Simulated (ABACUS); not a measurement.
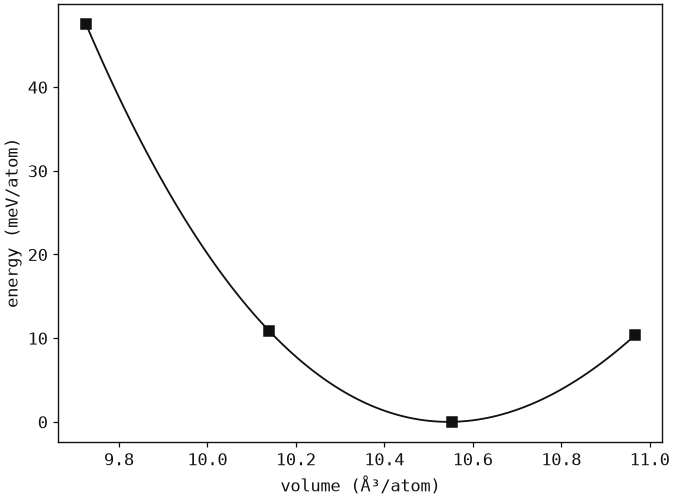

The picture above shows the energy against volume.

Computed with ABACUS 3.10.1: DFT in plane waves or numerical atomic orbitals with pseudopotentials, no spin polarisation; energies at scaled volumes of the given cell, shape and fractions fixed, counted from the fit's minimum, third-order Birch-Murnaghan fit. Level: B86bPBE.

Question: For which of these solids was it computed?
A. SiC, F-43m (No. 216)
B. I, Fmmm (No. 69)
C. HPbNO₄, P1 (No. 1)

Answer: A, SiC: energy from 0.00 meV/atom to 47.56 meV/atom, V0 10.54 Å³/atom, B0 210 GPa. The others give: I, energy from 1.01 meV/atom to 32.83 meV/atom, V0 42.13 Å³/atom, B0 22.3 GPa; HPbNO₄, energy from 1.21 meV/atom to 18.47 meV/atom, V0 14.52 Å³/atom, B0 92.9 GPa.

For HPbNO₄, limits of the calculation: spin-orbit coupling left out, heavy elements; shape and atomic fractions are frozen while scaling, which makes layered, chain and framework solids too stiff.

For I, limits of the calculation: shape and atomic fractions are frozen while scaling, which makes layered, chain and framework solids too stiff.

Time and hardware: 14 of the runs behind this (B86bPBE equation of state) took 2.9 s to 7.8 min of wall time each (median 9.5 s), on 4 MPI ranks of Intel Xeon Platinum 8259CL (Skylake/Cascade Lake) or Intel Xeon Platinum 8488C (Sapphire Rapids). Launch command of the longest: `OMP_NUM_THREADS=1 mpirun -np 4 abacus > log`. The hosts were shared with other jobs.
